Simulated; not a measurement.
Consider ThBr4 (I4_1/amd).

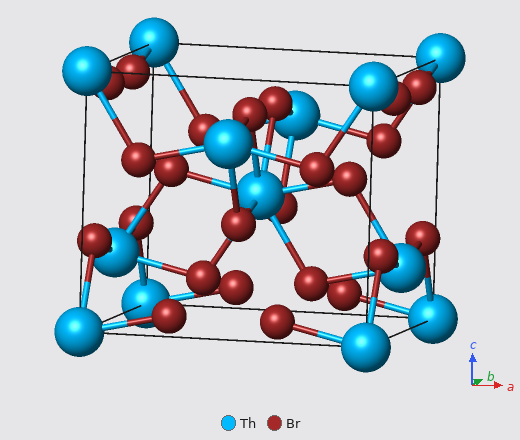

The structure (thorium blue, bromine red). Some periodic images of atoms are drawn too.

```
Th Br
1.0
    -4.46550    4.46550    3.98150
     4.46550   -4.46550    3.98150
     4.46550    4.46550   -3.98150
Th Br
2 8
Direct
  0.00000 0.00000 0.00000
  0.75000 0.25000 0.50000
  0.23200 0.92100 0.31100
  0.67100 0.86000 0.18900
  0.61000 0.92100 0.68900
  0.67100 0.48200 0.81100
  0.51800 0.32900 0.18900
  0.07900 0.76800 0.68900
  0.14000 0.32900 0.81100
  0.07900 0.39000 0.31100
```

The cell and positions come from the Crystallography Open Database and are kept as given unless a step says otherwise. The program's search for lower electronic states was switched off, so nothing shows that the state found is the lowest. Spin-orbit coupling is left out unless a run names it. PAW set soft_2, made with PBE.

A constrained-RPA run (non-magnetic LDA; Th f + anion p, bands v24 to c14, 2×2×2 mesh, medium accuracy) builds 38 functions on bands 7.7 eV wide, with 48.0 electrons in the window. The bare on-site interaction is 14.4 eV and the bare J 0.41 eV.

Estimate U, U′ and J.

On the Th f shell, U = 5.35 eV (37 % of the bare value), U′ = 4.71 eV, J = 0.30 eV.

The parent state is non-magnetic and the interaction static (zero frequency); U depends on the window and the orbitals, so it belongs to this model alone. Spin-orbit coupling, which is strong for atoms this heavy, is left out. A window that holds the anion p bands defines a model with explicit ligands; its U belongs to that model and is not the U of DFT+U. Coarse meshes can leave U off its limit, most where the target bands are metallic.

Run time: 9.4 min on 8 threads of Arm Neoverse V2, shared host (SCF and constrained RPA, LDA, ThBr4, 10 atoms, k-mesh 4×4×4, cutoff 420 eV, screening k-mesh 2×2×2).

[Paths, hosts, dates, memory and timing lines, banners, echoed tables and standing remarks are left out of the program output.]

[Logs are printed without paths, hosts, clocks, repeated set-up lines and the standing remarks that a program may print on its own settings, such as how far it seeks lower states.]

[Runs of the session that timed out or met a known fault of the program may be left out.]

[Hosts, paths, dates, database ids (printed as entryN), source tags and the programs' standing remarks are cut or masked in the printed files.]
